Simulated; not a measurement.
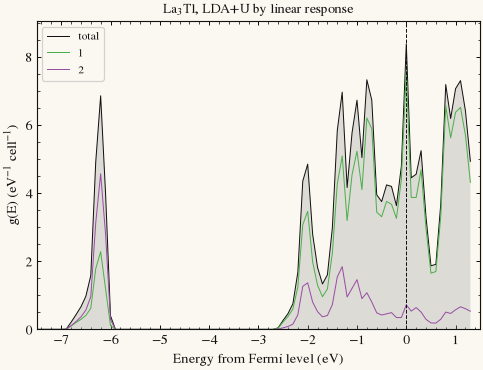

Density of states. Energies are counted from the Fermi level. The partial curves are projected on Löwdin-orthogonalised atomic shells.

Calculation on La$_{3}$Tl, space group I4/mmm, 4 atoms in the cell, La3Tl type.

Computed with an electronic-structure code: DFT LDA+U by linear response, scalar-relativistic, plane waves, PAW, no spin polarisation, 8×8×8 k mesh, Gaussian smearing of 0.05 eV.

The numbered curves are projections. Which is which? The candidates: La, Tl.

1 is La; 2 is Tl.

What is the density of states at the Fermi level?

It is a metal. The density of states at the Fermi level isn't well fixed here: it changes fast, and within 0.3 eV it runs from 3.6 to 8.4 per eV and cell.

Spin-orbit coupling is left out, which matters for Tl. The run has no spin polarisation, and a density of states this high at the Fermi level may favour a magnetic state.

The run behind this (4 atoms in its input) took 2.6 min of wall time on 4 threads of AMD EPYC 7R43 (Zen 3), with a peak memory of 1.8 GiB. The host was shared with other jobs. The program was a development build.
